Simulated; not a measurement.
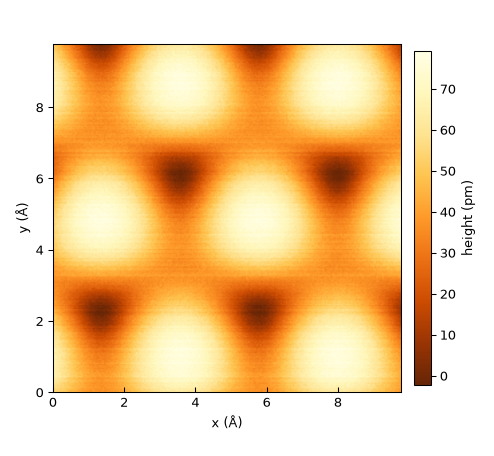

Simulated STM image (constant-current image at a set point of 1.0 × 10⁻⁴ e/Å³, sample bias +1.50 V). Noise was added.

Images follow the Tersoff–Hamann model: the current is the local density of the sample's states between the Fermi level and the bias, at the tip's centre. Bias windows are sharp sums over the levels of the k mesh.

### What is the lattice of this pattern?

The pattern repeats on a hexagonal lattice with shortest vectors of 4.4 Å at 60° (or 120°), a cell of 17.1 Å², with 1 maximum above 60 % of the range in each cell.

The surface:

Mo(111) (Im-3m bulk, 9 atomic planes (those closer than 0.6 Å count as one), 7 Å) with one adsorbed Al per surface cell. The brightest spots lie over the adsorbed Al atom; the darkest points are over the Mo atoms 0.6 Å below the top plane.

Theory: DFT PBE, scalar-relativistic, plane waves, PAW. Cutoff 420 eV, 15 × 15 k-points, Gaussian smearing 0.1 eV, dipole correction. The slab is a cut without reconstruction beyond its cell, at the source's lattice constants, with its lower half held fixed and the rest relaxed. The adsorbates repeat every 4.4 Å and interact, so states at the Fermi level and the work function belong to this dense array. The adsorbate kept the symmetry of its starting site, so it may sit on a saddle point. No spin polarisation (the relaxation was started with spin and lost its moment; a magnetic state may still lie lower). The run warns that the functional's potential is rough in the thin density of the vacuum, where the tip is; weak contrasts and barriers may feel it.

Cost: of two timed runs behind this (inputs of 10 atoms), the shorter needed 4 min of wall time and the longer 21 min, on 2 threads of Intel Xeon Platinum 8259CL (Skylake/Cascade Lake). Among them: PBE relaxation, 21 min. Launch command: `dft run input.yaml --threads 2 --pin off --max-ram 4423MiB --backend cpu --events-out ev --progress --plain --runs-dir out`. The hosts were shared, so the times are rough. The program was a development build.
